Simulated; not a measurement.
## Single-point calculation of Al2BH5O

System: Al2BH5O.
Method: RKS B3LYP-D4/def2-TZVPP.

The geometry comes from this level: PBE0-D4/def2-TZVP.

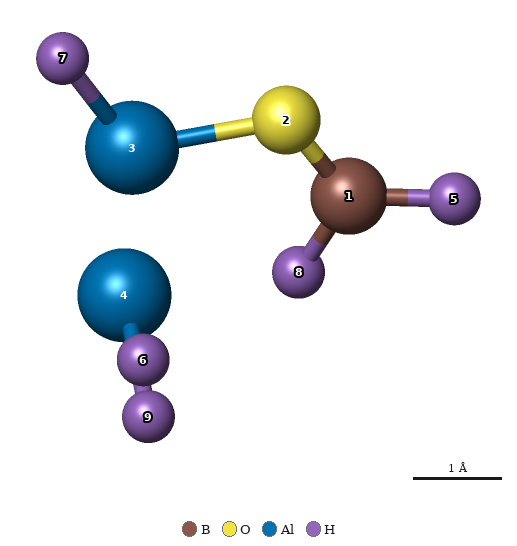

Figure 1. The structure as given in the input (ball-and-stick view, seen at a tilt; atoms are numbered from 1 in the order of the input). Sticks mark near contacts. Bond lengths as drawn: Al–H 1.60 to 1.90 Å, Al–O 1.78 Å, B–H 1.20 to 1.26 Å and B–O 1.32 Å.

Results in brief

```json
{"quantity": "outcome", "value": "converged"}
{"quantity": "total energy", "value": "−16002.0860 eV"}
{"quantity": "mean-field energy", "value": "−16001.7576 eV"}
{"quantity": "dispersion energy", "value": "−0.3284 eV"}
{"quantity": "SCF solution under orbital rotations", "value": "stable"}
{"quantity": "hardware", "value": "2 threads of Arm Neoverse V1, 23 GiB of memory available, shared host"}
{"quantity": "wall time", "value": "4.1 s (CPU time 8 s)"}
{"quantity": "peak memory", "value": "0.37 GiB"}
```

Input file
```yaml
crystal:
  periodic: [false, false, false]
  atoms:
    - {symbol: B, position_ang: [-0.652275, -0.458174, -0.737160]}
    - {symbol: O, position_ang: [0.463872, 0.248132, -0.716362]}
    - {symbol: Al, position_ang: [1.147767, 0.501489, 0.905904]}
    - {symbol: Al, position_ang: [-1.000979, -0.153161, 2.336922]}
    - {symbol: H, position_ang: [-1.202911, -0.836128, -1.733500]}
    - {symbol: H, position_ang: [0.327233, -1.552427, 1.905528]}
    - {symbol: H, position_ang: [2.545926, 1.268664, 0.851963]}
    - {symbol: H, position_ang: [-1.228278, -0.769404, 0.341132]}
    - {symbol: H, position_ang: [-0.326641, -1.925962, 2.300691]}
basis:
  gaussian: {orbitals: def2-TZVPP}
hamiltonian: {xc: {name: B3LYP}, dispersion: d4}
```

Command:
```bash
dft run in.yaml --threads 2 --pin off --events-out ev --progress --plain --max-ram 4352MiB
```

What the program printed
```
Functional definition: B3LYP
  name "B3LYP"
  cite "Stephens, Devlin, Chabalowski & Frisch, J. Phys. Chem. 98, 11623 (1994) doi:10.1021/j100096a001"
  cite "Becke, Phys. Rev. A 38, 3098 (1988) doi:10.1103/PhysRevA.38.3098"
  cite "Lee, Yang & Parr, Phys. Rev. B 37, 785 (1988) doi:10.1103/PhysRevB.37.785"
  cite "Vosko, Wilk & Nusair, Can. J. Phys. 58, 1200 (1980) doi:10.1139/p80-159"
  parameter a0 = 0.2
  parameter ax = 0.72
  parameter ac = 0.81
  exchange = (1 - a0 - ax)*slater_x + ax*b88_x + a0*exact_x
  correlation = (1 - ac)*vwn_rpa_c + ac*lyp_c
1201 factors; their error is unknown
mean field evaluation 1: about -15994.5923 eV, gradient 6.1e1 eV
mean field evaluation 2: about -15913.4369 eV, gradient 1.7e2 eV
mean field evaluation 4: about -16001.5043 eV, gradient 8.7e0 eV
mean field evaluation 8: about -16001.7451 eV, gradient 1.8e-1 eV
mean field evaluation 16: about -16001.7573 eV, gradient 1.7e-4 eV
mean field -16001.75730333 eV, -588.0537345166 hartree, gradient 2.7e-5 eV, S^2 0.000000; 0 other end points of the search recorded, 0 dependent functions left out
reference -16001.75758514 eV, -588.0537448731 hartree; 22, 22 occupied and 194, 194 virtual orbitals, 1201 factors
Total energy: -16002.08598426 eV, -588.0658133180 hartree
```
